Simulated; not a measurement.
# ScAsS: from a guess to a relaxed structure, part 3 of 3

The task: take a trial cell of ScAsS to zero force and stress.

DFT PBE, scalar-relativistic, plane waves, PAW. The steps go on from the part before.

## (6) Full relaxation

The end of the coarse run is made exact in the group found at a tolerance of 0.06 Å and reduced to its primitive cell.

File input.yaml:

```yaml
crystal:
  lattice:
    - [3.4900082723, 0.0, 0.0]
    - [-1.7450041361, 3.0224358232, 0.0]
    - [0.0, 0.0, 6.4763817954]
  atoms:
    - { symbol: Sc, position: [0.6666666667, 0.3333333333, 0.3728379979] }
    - { symbol: As, position: [0.0, 0.0, 0.0395389935] }
    - { symbol: S, position: [0.3333333333, 0.6666666667, 0.5876230187] }
basis:
  ecutwfc: 420
kpoints:
  mp_grid: { grid: [18, 18, 8] }
hamiltonian:
  xc: pbe
scf:
  occupations: { method: gaussian, width: 0.1 }
output:
  forces: true
  stress: true
  eigenvalues: true
  write_density: true
  write_potential: true
  elf: true
  volumetric_format: npy
relax:
  adjacent_minimum: "off"
  f_tol: 0.01
  max_steps: 80
  cell: { stress_tol: 0.05 }
```

The run is started by

```
$ dft run input.yaml --threads 1 --pin off --max-ram 2560MiB --backend cpu --events-out ev --progress --plain --runs-dir out
```

Standard output:

```text
Warning: RAYON_NUM_THREADS=1 ignored (pool sized by the plan → 1); use --threads N
Engine: dft, x86_64-unknown-linux-gnu
Pseudopotentials: kind: paw
Pseudopotential: Sc, paw, valence charge 11, recommended cutoff 420 eV (normal), Sc.paw
Pseudopotential: As, paw, valence charge 15, recommended cutoff 420 eV (normal), As.paw
Pseudopotential: S, paw, valence charge 6, recommended cutoff 420 eV (normal), S.paw
Functional definition: PBE
  parameter kappa = 0.804
  parameter beta = 0.06672455060314922
  exchange = pbe_x(kappa = kappa, mu = beta*pi^2/3)
  correlation = pbe_c(beta = beta)
Crystal: 3 atoms, lattice volume = 68.315 Å³
Basis set: ecut = 420 eV, 1323 PW (Γ), exchange–correlation on 48×48×90 points (8 copies of the dense FFT grid, shifted against one another)
Bands: 20, of which v1, the nominal top of the filled ones, is band 16 counted from 1 (15 counted from 0)
Symmetry: 6 space group operations
Space group: P3m1 (ITA 156), of the structure as read, at distance tolerance 4.1e-5 Å
k-points: 266 of 2592 (time reversal used)
Non-local potential: Sc, projectors of the file, l = 0: 3, l = 1: 2, l = 2: 3, l = 3: 1
Non-local potential: As, projectors of the file, l = 0: 2, l = 1: 2, l = 2: 3, l = 3: 1
Non-local potential: S, projectors of the file, l = 0: 2, l = 1: 2, l = 2: 2
PAW form: soft (Blöchl's): semilocal exchange-correlation on the pseudo side does not see the compensation charge
PAW one-centre angular grid: Sc, 590 points (default); XC on 64 Gauss nodes
PAW one-centre angular grid: As, 590 points (default); XC on 64 Gauss nodes
PAW one-centre angular grid: S, 110 points (default); XC on 64 Gauss nodes
Initial density: superposition of atomic densities (neutral atoms: chi_scale 0, normalization atom), corrected by the library's trained network
Initial wavefunctions: pseudopotential atomic-orbital guess
Functional: x = pbe(κ = 0.804, μ = 0.2195149727645171), c = pbe(β = 0.06672455060314922)
SCF iter   1: F=—  HF=-7896.447859 eV  |F-HF|=—  |Δ(HF+E_count)|=         —  Δρ=3.26e-3  dr2=1.51e-2  ethr=1.77e-3  ⟨swp⟩=5.1  Hψ=21791  notcnv=0
preconditioner: auto → Kerker (q_TF=auto, 2.404 Å⁻¹)  [metal: Δε(μ)=0.013 eV  Ē_g=6.870 eV  σ=0.100 eV  W_gap=0.07  n_scr=22 (ndim 8)  ℏωp=16.8 eV  f_vac=0.008  D(μ)=1.58/eV (n_scr^D=4)]
SCF iter   2: F=—  HF=-7896.445430 eV  |F-HF|=—  |Δ(HF+E_count)|=   2.43e-3  Δρ=2.01e-3  dr2=6.67e-3  ethr=4.71e-5  ⟨swp⟩=1.3  Hψ=7517  notcnv=0
SCF iter   3: F=—  HF=-7896.444035 eV  |F-HF|=—  |Δ(HF+E_count)|=   1.40e-3  Δρ=5.89e-4  dr2=6.11e-4  ethr=2.09e-5  ⟨swp⟩=2.0  Hψ=6788  notcnv=0
SCF iter   4: F=—  HF=-7896.443932 eV  |F-HF|=—  |Δ(HF+E_count)|=   1.02e-4  Δρ=2.72e-4  dr2=1.14e-4  ethr=1.91e-6  ⟨swp⟩=2.6  Hψ=8522  notcnv=0
SCF iter   5: F=—  HF=-7896.443930 eV  |F-HF|=—  |Δ(HF+E_count)|=   1.84e-6  Δρ=9.40e-5  dr2=1.71e-5  ethr=3.57e-7  ⟨swp⟩=2.3  Hψ=9193  notcnv=0
SCF iter   6: F=—  HF=-7896.443864 eV  |F-HF|=—  |Δ(HF+E_count)|=   6.59e-5  Δρ=4.45e-5  dr2=4.21e-6  ethr=5.35e-8  ⟨swp⟩=2.0  Hψ=8961  notcnv=0
SCF iter   7: F=—  HF=-7896.443864 eV  |F-HF|=—  |Δ(HF+E_count)|=   2.42e-7  Δρ=2.01e-5  dr2=6.01e-7  ethr=1.32e-8  ⟨swp⟩=2.0  Hψ=9244  notcnv=0
SCF iter   8: F=-7896.443864 eV  HF=-7896.443864 eV  |F-HF|=1.39e-8  |Δ(HF+E_count)|=   9.22e-8  Δρ=6.28e-6  dr2=5.09e-8  ethr=3.13e-10  ⟨swp⟩=6.3  Hψ=34192  notcnv=0
SCF 1 converged in 8 iterations: F = -7896.443864 eV  dr2 = 5.09e-8
relax step   1: F+E_penalty+E_count = -7896.44386404 eV  Δ(F+E_penalty+E_count) = +0.000e0 eV  max|allowed force component| = 9.734e-2 eV/Å  Δτ_max = 0.0000 Å  P = +0.016 GPa  Ω = 68.315 Å³  (8 SCF iters, dr2 threshold 1.00e-7 eV, accepted)
Crystal: 3 atoms, lattice volume = 68.529 Å³
Basis set: ecut = 420 eV, 1335 PW (Γ), exchange–correlation on 48×48×90 points (8 copies of the dense FFT grid, shifted against one another)
Initial density: handed on by an earlier stage of this run
Initial wavefunctions: those handed on with the density
iter 1 solved again at ethr=3.25e-6 eV; its pass at ethr=3.10e-3 eV (dr2=1.04e-3 eV) is discarded
SCF iter   1: F=—  HF=-7896.446105 eV  |F-HF|=—  |Δ(HF+E_count)|=         —  Δρ=8.01e-4  dr2=1.03e-3  ethr=3.25e-6  ⟨swp⟩=2.0  Hψ=31313  notcnv=0
preconditioner: auto → Kerker (q_TF=auto, 2.403 Å⁻¹)  [metal: Δε(μ)=0.008 eV  Ē_g=6.888 eV  σ=0.100 eV  W_gap=0.04  n_scr=22 (ndim 8)  ℏωp=16.8 eV  f_vac=0.008  D(μ)=1.68/eV (n_scr^D=10)]
SCF iter   2: F=—  HF=-7896.445975 eV  |F-HF|=—  |Δ(HF+E_count)|=   1.31e-4  Δρ=4.09e-4  dr2=2.61e-4  ethr=3.23e-6  ⟨swp⟩=1.7  Hψ=5540  notcnv=0
SCF iter   3: F=—  HF=-7896.445862 eV  |F-HF|=—  |Δ(HF+E_count)|=   1.13e-4  Δρ=1.35e-4  dr2=6.60e-5  ethr=8.16e-7  ⟨swp⟩=1.9  Hψ=5883  notcnv=0
SCF iter   4: F=—  HF=-7896.445850 eV  |F-HF|=—  |Δ(HF+E_count)|=   1.17e-5  Δρ=6.22e-5  dr2=8.46e-6  ethr=2.06e-7  ⟨swp⟩=2.0  Hψ=6505  notcnv=0
SCF iter   5: F=—  HF=-7896.445849 eV  |F-HF|=—  |Δ(HF+E_count)|=   9.24e-7  Δρ=2.48e-5  dr2=1.01e-6  ethr=2.64e-8  ⟨swp⟩=2.0  Hψ=9277  notcnv=0
SCF iter   6: F=-7896.445849 eV  HF=-7896.445849 eV  |F-HF|=2.63e-9  |Δ(HF+E_count)|=   4.85e-7  Δρ=1.33e-5  dr2=2.09e-7  ethr=9.37e-10  ⟨swp⟩=9.0  Hψ=45046  notcnv=0
SCF 2 converged in 6 iterations: F = -7896.445849 eV  dr2 = 2.09e-7
relax step   2: F+E_penalty+E_count = -7896.44584851 eV  Δ(F+E_penalty+E_count) = -1.984e-3 eV  max|allowed force component| = 4.964e-2 eV/Å  Δτ_max = 0.0058 Å  P = +0.058 GPa  Ω = 68.529 Å³  energy of the carried Pulay correction = -2.312e-5 eV  (6 SCF iters, dr2 threshold 3.00e-7 eV, accepted)
Crystal: 3 atoms, lattice volume = 70.228 Å³
Basis set: ecut = 420 eV, 1373 PW (Γ), exchange–correlation on 48×48×90 points (8 copies of the dense FFT grid, shifted against one another)
iter 1 solved again at ethr=9.22e-5 eV; its pass at ethr=3.10e-3 eV (dr2=2.95e-2 eV) is discarded
SCF iter   1: F=—  HF=-7896.456346 eV  |F-HF|=—  |Δ(HF+E_count)|=         —  Δρ=4.09e-3  dr2=2.94e-2  ethr=9.22e-5  ⟨swp⟩=1.0  Hψ=33878  notcnv=0
preconditioner: auto → LDOS  [metal: Δε(μ)=0.004 eV  Ē_g=6.897 eV  σ=0.100 eV  W_gap=0.02  n_scr=22 (ndim 8)  ℏωp=16.6 eV  f_vac=0.016  D(μ)=1.70/eV (n_scr^D=4)  β→1.0]
SCF iter   2: F=—  HF=-7896.451858 eV  |F-HF|=—  |Δ(HF+E_count)|=   4.49e-3  Δρ=2.63e-3  dr2=1.23e-2  ethr=9.20e-5  ⟨swp⟩=2.0  Hψ=9784  notcnv=0
SCF iter   3: F=—  HF=-7896.449963 eV  |F-HF|=—  |Δ(HF+E_count)|=   1.89e-3  Δρ=5.15e-4  dr2=6.05e-4  ethr=3.84e-5  ⟨swp⟩=2.0  Hψ=7122  notcnv=0
SCF iter   4: F=—  HF=-7896.449896 eV  |F-HF|=—  |Δ(HF+E_count)|=   6.72e-5  Δρ=1.97e-4  dr2=5.79e-5  ethr=1.89e-6  ⟨swp⟩=2.0  Hψ=6644  notcnv=0
SCF iter   5: F=—  HF=-7896.449893 eV  |F-HF|=—  |Δ(HF+E_count)|=   2.69e-6  Δρ=6.23e-5  dr2=8.98e-6  ethr=1.81e-7  ⟨swp⟩=2.0  Hψ=6622  notcnv=0
SCF iter   6: F=—  HF=-7896.449892 eV  |F-HF|=—  |Δ(HF+E_count)|=   1.30e-6  Δρ=2.05e-5  dr2=5.96e-7  ethr=2.81e-8  ⟨swp⟩=2.1  Hψ=6313  notcnv=0
SCF iter   7: F=-7896.449892 eV  HF=-7896.449892 eV  |F-HF|=3.45e-8  |Δ(HF+E_count)|=   1.40e-7  Δρ=6.88e-6  dr2=3.40e-8  ethr=8.16e-10  ⟨swp⟩=9.4  Hψ=41968  notcnv=0
SCF 3 converged in 7 iterations: F = -7896.449892 eV  dr2 = 3.40e-8
  Residual-converged pass: ⟨swp⟩=1.0  Hψ=6386  notcnv=0  max |occ|·‖R‖ = 7.1e-9 eV (tolerance 1.0e-8 eV)  dr2=3.40e-8  dr2_onsite=4.30e-8  max |Δocc| = 7.2e-11
relax step   3: F+E_penalty+E_count = -7896.44989199 eV  Δ(F+E_penalty+E_count) = -4.043e-3 eV  max|allowed force component| = 7.746e-2 eV/Å  Δτ_max = 0.0499 Å  P = +0.385 GPa  Ω = 70.228 Å³  energy of the carried Pulay correction = -2.040e-4 eV  (7 SCF iters, dr2 threshold 2.61e-7 eV, accepted)
[... 10 lines left out ...]
relax step   4: F+E_penalty+E_count = -7896.45052455 eV  Δ(F+E_penalty+E_count) = -6.326e-4 eV  max|allowed force component| = 3.726e-2 eV/Å  Δτ_max = 0.0106 Å  P = -0.160 GPa  Ω = 71.306 Å³  energy of the carried Pulay correction = -3.165e-4 eV  (6 SCF iters, dr2 threshold 3.00e-7 eV, accepted)
[... 10 lines left out ...]
relax step   5: F+E_penalty+E_count = -7896.45073445 eV  Δ(F+E_penalty+E_count) = -2.099e-4 eV  max|allowed force component| = 3.654e-3 eV/Å  Δτ_max = 0.0086 Å  P = -0.012 GPa  Ω = 71.434 Å³  energy of the carried Pulay correction = -3.297e-4 eV  (6 SCF iters, dr2 threshold 9.85e-8 eV, accepted)
[... 12 lines left out ...]
relax step   6: F+E_penalty+E_count = -7896.45073508 eV  Δ(F+E_penalty+E_count) = -6.250e-7 eV  max|allowed force component| = 1.462e-3 eV/Å  Δτ_max = 0.0037 Å  P = +0.007 GPa  Ω = 71.572 Å³  energy of the carried Pulay correction = -3.440e-4 eV  (8 SCF iters, accepted)
Basis set: ecut = 420 eV, 1373 PW (Γ), exchange–correlation on 48×48×96 points (8 copies of the dense FFT grid, shifted against one another)
Initial wavefunctions: pseudopotential atomic-orbital guess (no wavefunctions were taken with the density)
iter 1 solved again at ethr=1.39e-7 eV; its pass at ethr=3.10e-3 eV (dr2=4.46e-5 eV) is discarded
SCF iter   1: F=—  HF=-7896.451255 eV  |F-HF|=—  |Δ(HF+E_count)|=         —  Δρ=6.78e-5  dr2=3.86e-7  ethr=1.39e-7  ⟨swp⟩=3.0  Hψ=35882  notcnv=0
preconditioner: auto → LDOS  [metal: Δε(μ)=0.012 eV  Ē_g=6.839 eV  σ=0.100 eV  W_gap=0.07  n_scr=22 (ndim 8)  ℏωp=16.4 eV  f_vac=0.019  D(μ)=1.79/eV (n_scr^D=10)  β→1.0]
SCF iter   2: F=—  HF=-7896.451190 eV  |F-HF|=—  |Δ(HF+E_count)|=   6.58e-5  Δρ=9.23e-6  dr2=4.21e-8  ethr=1.21e-9  ⟨swp⟩=2.0  Hψ=9580  notcnv=0
SCF iter   3: F=—  HF=-7896.451189 eV  |F-HF|=—  |Δ(HF+E_count)|=   5.14e-8  Δρ=3.69e-6  dr2=9.91e-9  ethr=1.32e-10  ⟨swp⟩=2.0  Hψ=9589  notcnv=0
SCF iter   4: F=—  HF=-7896.451189 eV  |F-HF|=—  |Δ(HF+E_count)|=   3.99e-9  Δρ=1.07e-6  dr2=7.70e-10  ethr=3.10e-11  ⟨swp⟩=2.0  Hψ=9308  notcnv=0
SCF iter   5: F=—  HF=-7896.451189 eV  |F-HF|=—  |Δ(HF+E_count)|=  2.49e-10  Δρ=1.75e-7  dr2=4.60e-11  ethr=2.40e-12  ⟨swp⟩=2.0  Hψ=9578  notcnv=0
SCF iter   6: F=-7896.451189 eV  HF=-7896.451189 eV  |F-HF|=7.28e-12  |Δ(HF+E_count)|=  7.28e-12  Δρ=4.96e-8  dr2=6.46e-12  ethr=1.00e-12  ⟨swp⟩=5.1  Hψ=20902  notcnv=0
SCF 7 converged in 6 iterations: F = -7896.451189 eV  dr2 = 6.46e-12
relax step   7: F+E_penalty+E_count = -7896.45118945 eV  Δ(F+E_penalty+E_count) = -4.544e-4 eV  max|allowed force component| = 1.320e-3 eV/Å  Δτ_max = 0.0000 Å  P = +0.012 GPa  Ω = 71.572 Å³  stress off target by 2.58e-2 GPa  SCF on the basis re-selected at this cell (its energy is not comparable with the rows above)  (6 SCF iters)
basis re-selected at this cell: Δ(F+E_penalty+E_count) = -4.544e-4 eV, ΔP = +0.005 GPa vs the last step (what re-selecting the basis moved, of the pressure what is left beyond the Pulay correction that the steps carried, after the strain that the cell walked since its last selection, with what the two solves' SCF thresholds leave and, on support functions, any second-order correction that the steps lacked; it is no measure of the basis error at this ecutwfc). The dense FFT grid was sized anew with the basis: this SCF ran on 24×24×48 points, the steps before it on 24×24×45, so part of this shift can come from that change (see relax.cell in the input reference). This SCF's stress stands 2.58e-2 GPa from its target on what of the cell is left free (relax.cell.stress_tol is 5.00e-2 GPa) and its largest allowed force component is 1.32e-3 eV/Å (relax.f_tol is 1.00e-2 eV/Å): within both
SCF converged after 6 iterations
Free energy (F): -7896.451189 eV
Harris-Foulkes:  -7896.451189 eV  (|F-HF|=7.28e-12)
Internal energy: -7896.442246 eV  (E = F + TS)
E sigma→0 (E₀):  -7896.446718 eV
Entropy (-TS):   -0.008944 eV (-2.981 meV/atom)
Fermi energy:    6.426822 eV
--- Per-component energies (eV) ---
  E_band       = -462.221978
  E_kinetic    = 470.249933
  E_local      = -3192.576000  (includes V_loc(G=0)·N_el)
  E_nonlocal   = -561.191605
  E_hartree    = 1501.913159
  E_xc         = -280.643757
  E_vxc        = -295.658115  (∫ρ·V_xc dr)
  E_paw        = -3389.656814  (= ΣΔE_a)
  E_vpaw       = 113.127425  (= ΣTr[D̂ρ^β])
  E_aug_tail   = 0.000020  (compensation charges beyond the density's cutoff)
  E_ewald      = -2444.537180
  E_smearing   = -0.008944  (= −TS)
  E_closure    = -0.000000  (closes the sum)
  Σ components = -7896.451189   (vs F -7896.451189, Δ=0.00e0)
--- Forces (eV/Å), atoms counted from 1 ---
  atom   1  Sc    -0.00000000    -0.00000000    -0.00109507
  atom   2  As    -0.00000000     0.00000000    -0.00022314
  atom   3  S     -0.00000000     0.00000000     0.00132066
  max |Σ_I F_I| component: 2.45e-6 eV/Å
--- Stress (GPa, compression-positive) ---
        0.005007      -0.000000      -0.000000
       -0.000000       0.005007       0.000000
       -0.000000       0.000000       0.025837
  P = ⅓ Tr σ = 0.0120 GPa (0.120 kbar)
--- Band table (eV; the first three rows and the last of 266) ---
  k-point 0: bands = ["-42.1064", "-28.6679", "-28.6679", "-28.5025", "-28.5025", "-28.4477", "-20.7987", "-20.6647", "-20.6647", "-5.5472", "-3.9652", "2.6680", "5.5781", "5.5781", "6.3462", "9.2950", "9.3240", "9.3240", "9.3580", "9.3580"]
  k-point 1: bands = ["-42.1064", "-28.6679", "-28.6679", "-28.5026", "-28.5026", "-28.4477", "-20.7987", "-20.6647", "-20.6647", "-5.5362", "-3.9876", "2.7608", "5.5793", "5.5793", "6.1443", "9.3164", "9.3164", "9.3508", "9.3508", "9.3710"]
  k-point 2: bands = ["-42.1064", "-28.6679", "-28.6679", "-28.5026", "-28.5026", "-28.4477", "-20.7987", "-20.6647", "-20.6647", "-5.5083", "-4.0425", "3.0201", "5.5822", "5.5822", "5.6620", "9.2912", "9.2912", "9.3412", "9.3412", "9.5106"]
  k-point 265: bands = ["-42.0831", "-28.6644", "-28.6642", "-28.5044", "-28.5043", "-28.4437", "-20.8219", "-20.7939", "-20.7488", "-4.4917", "-2.2353", "3.5007", "4.0727", "4.1100", "4.6729", "5.4717", "6.0934", "9.1470", "9.5939", "10.0612"]
--- Relaxed structure (6 steps of the walk, 6 accepted, 1 SCFs on fresh bases) ---
  F+E_penalty+E_count = -7896.45118945 eV   max|allowed force component| = 1.320e-3 eV/Å   (the final SCF, on the basis selected at the relaxed cell)
  cell:  # Å, volume = 71.5720 Å³
    - [3.4716000349518756, -2.8715250050368934e-11, 7.892286641807842e-33]
    - [-1.7358000174510697, 3.0064938220616266, 5.9265199498043684e-33]
    - [1.4645656268963282e-32, 2.1154836832946966e-32, 6.857303641333634]
  atoms:
    - { symbol: Sc, position: [0.6666666666666667, 0.33333333333333326, 0.3749618993346465] }
    - { symbol: As, position: [3.83515818499395e-33, 7.915579073622689e-33, 0.04932412400342296] }
    - { symbol: S, position: [0.3333333333333333, 0.6666666666666666, 0.5757139867619305] }
```

It took 10 min on 1 thread of Intel Xeon at 2.50GHz (Skylake/Cascade Lake), shared host; peak memory 0.78 GiB.

The steps of the relaxation:

```
step  energy from step 1 (eV/cell)  largest force component (eV/Å)  pressure (GPa)  volume (Å³)
   1                        0.0000                          0.0973            0.02        68.31
   2                       -0.0020                          0.0496            0.06        68.53
   3                       -0.0060                          0.0775            0.38        70.23
   4                       -0.0067                          0.0373           -0.16        71.31
   5                       -0.0069                          0.0037           -0.01        71.43
   6                       -0.0069                          0.0015            0.01        71.57
   7                       -0.0073                          0.0013            0.01        71.57
```

Step 1 is the start. Step 7 repeats the geometry before it on a plane-wave basis chosen anew for that cell, so its energy need not be comparable with the rows above.

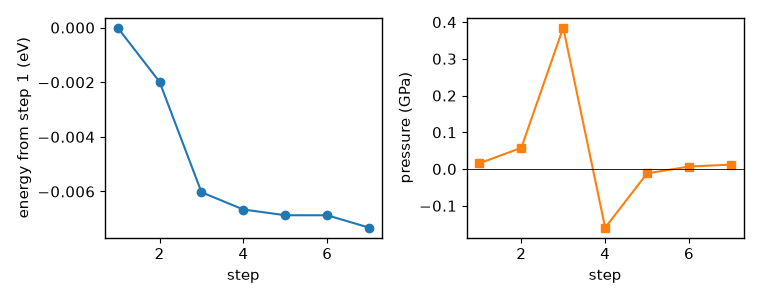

Energy and pressure along the relaxation.

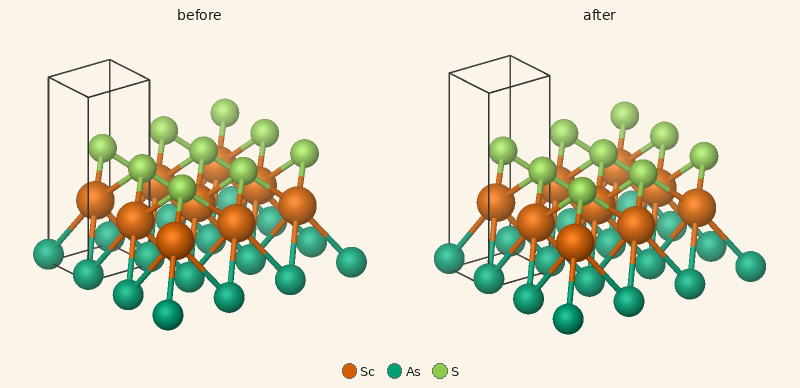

Before and after, at one scale.

|  | before | after | change |
| --- | --- | --- | --- |
| a (Å) | 3.490 | 3.472 | -0.5 % |
| b (Å) | 3.490 | 3.472 | -0.5 % |
| c (Å) | 6.476 | 6.857 | +5.9 % |
| volume (Å³/atom) | 22.77 | 23.86 | +4.8 % |
| shortest distance (Å) | 2.448 | 2.432 | -0.7 % |
| space group (0.01 Å) | P3m1 | P3m1 | same |

Forces and stress were held to the start's 6 operations: a distortion of lower symmetry was not tested.

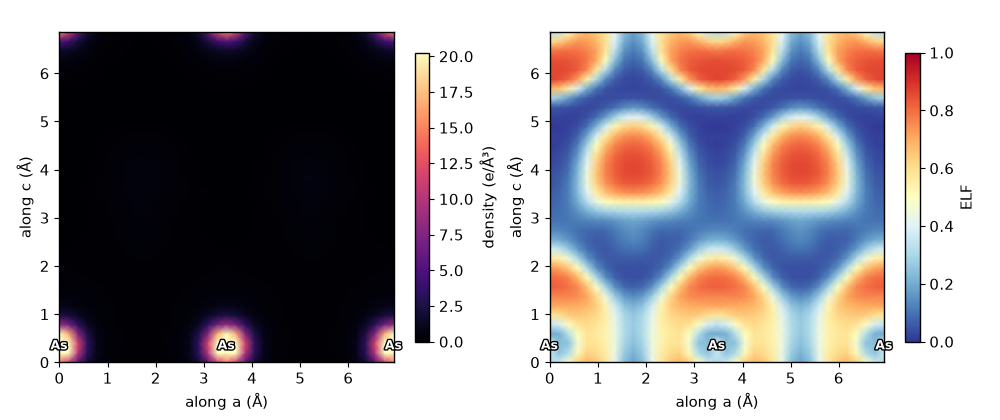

Density (left) and ELF (right) in a lattice plane of the grid's cell (edges 3.47 and 6.86 Å, at 0.000 of the third edge), which holds As. Only atoms in the plane are labelled; the density scale stops at 20.26 e/Å³. Both are smooth fields of the valence electrons: close to the nuclei they are not physical.

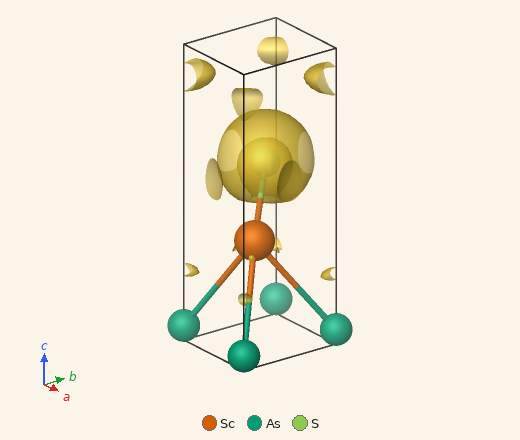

Surface of ELF = 0.80, drawn in one cell.

The highest ELF values outside the cores: 0.90 beside S, off the lines to its neighbours, 1.0 Å from S; 0.86 beside As, off the lines to its neighbours, 1.3 Å from As.

## (7) Results

What follows sums up all 3 parts. Changes of volume or cell count from the first structure of part 1.

| quantity | value |
| --- | --- |
| symmetry at the end (tolerance 0.05 Å) | space group P3m1 (No. 156) |
| conventional cell | a = 3.472 Å, b = 3.472 Å, c = 6.857 Å, α = 90.00°, β = 90.00°, γ = 120.00° |
| volume | 23.86 Å³/atom |
| energy over the elements | -0.81 eV/atom |
| gap on the mesh | none (metal) |

What this shows: The space group P3m1 (No. 156) is kept, and the volume per atom grows by 7.3 % from the first guess. It lies below the elements, which doesn't yet make it stable: competing phases were not computed in this session. No finished test with a distortion of lower symmetry is shown, so the end may be a saddle point. Layers here are held mostly by dispersion, which this level lacks, so their spacing and the stiffness across them are unreliable there. Other magnetic orders were not searched.
